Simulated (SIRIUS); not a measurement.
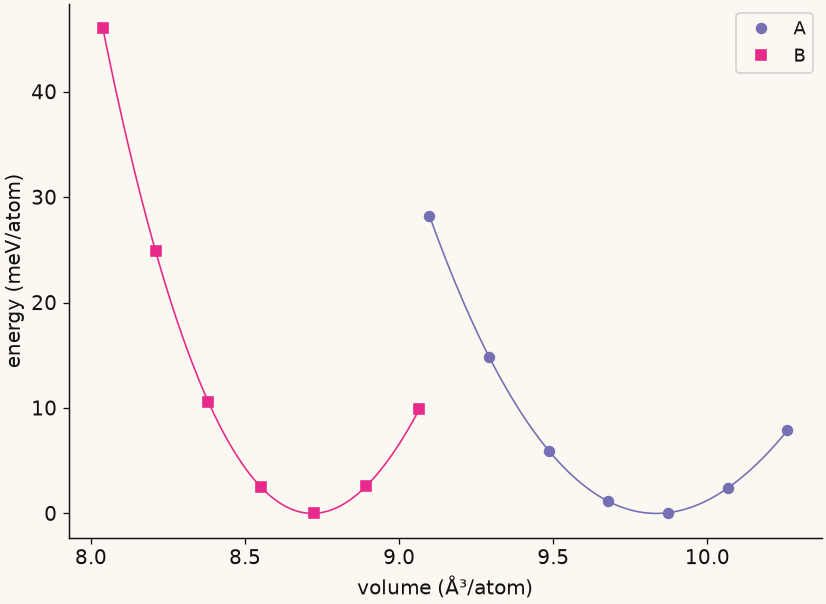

The figure compares two calculations of the energy against volume, each curve from its own zero. The first is for TiB₂, space group P6/mmm (No. 191).

The cell holds 3 atoms.

Calculation (SIRIUS 7.12.0): all-electron LAPW DFT, no spin polarisation; energies at scaled volumes of the given cell, shape and fractions fixed, counted from the fit's minimum, third-order Birch-Murnaghan fit. Level: RPBE.

- k mesh: 10×10×8
- occupations: Fermi–Dirac
- smearing width: 0.05 eV
- potentials: all electron FP LAPW
- program settings: basis apw+lo standard, gk cutoff 4.09 1/bohr, pw cutoff 21 1/bohr

In the second, Ti is replaced by Mg on all its sites, which gives MgB₂ in the same structure. The second calculation uses smearing width 0.02 eV.

Which of A and B is the second calculation, and what did the change do?

Answer. A. The equilibrium volume rises from 8.72 to 9.83 Å³/atom (+13 %) and the bulk modulus falls from 244 to 146 GPa (−40 %).

For both, limits of the calculation: shape and atomic fractions are frozen while scaling, which makes layered, chain and framework solids too stiff.

V0 and the bulk modulus come from third-order Birch–Murnaghan fits.

Cost: of two timed runs behind this (RPBE equation of state; inputs of 3 atoms), the shorter needed 6.7 min of wall time and the longer 8.7 min, on one thread of Arm Neoverse V1 or Arm Neoverse V2. The hosts were shared with other jobs.
